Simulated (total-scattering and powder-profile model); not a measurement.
# MgCd: the same G(r) from short and from long data

MgCd in the orthorhombic space group Pmmn; a = 3.215 Å, b = 5.086 Å and c = 5.217 Å (computed by DFT). G(r) was computed from the structure for X-rays, with the data cut at Q = 8, 12 and 25 Å⁻¹.

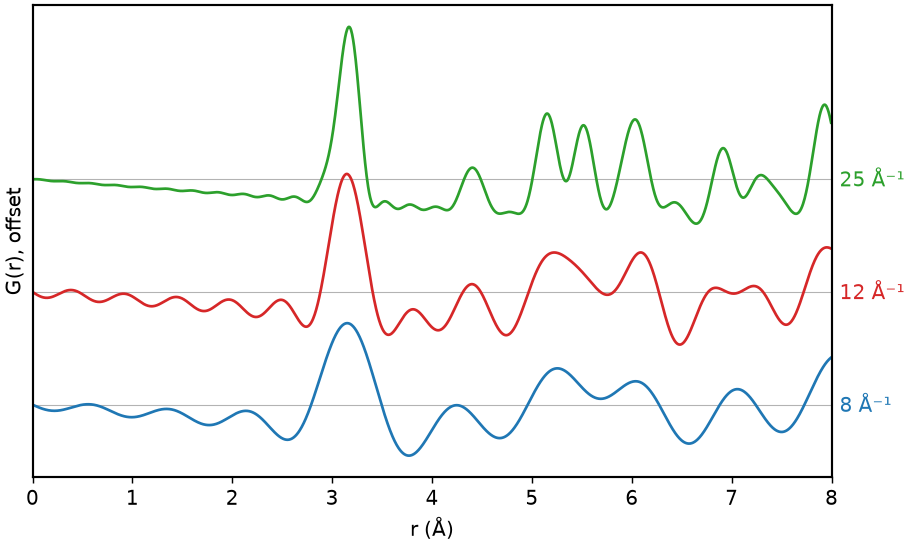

Two distances can be told apart only if they differ by about π/Q_max, which is 0.39 Å at 8 Å⁻¹ and 0.13 Å at 25 Å⁻¹. Thermal motion sets another limit: the pairs at the first distance alone give a peak about 0.20 Å wide, however far the data go. The cut also leaves ripples around every peak, with a period of about 2π/Q_max, 0.79 Å in the lowest curve. They are no distances, though they look like small peaks. The structure is taken as given: this run doesn't tell whether it is the form that the compound takes at room conditions.
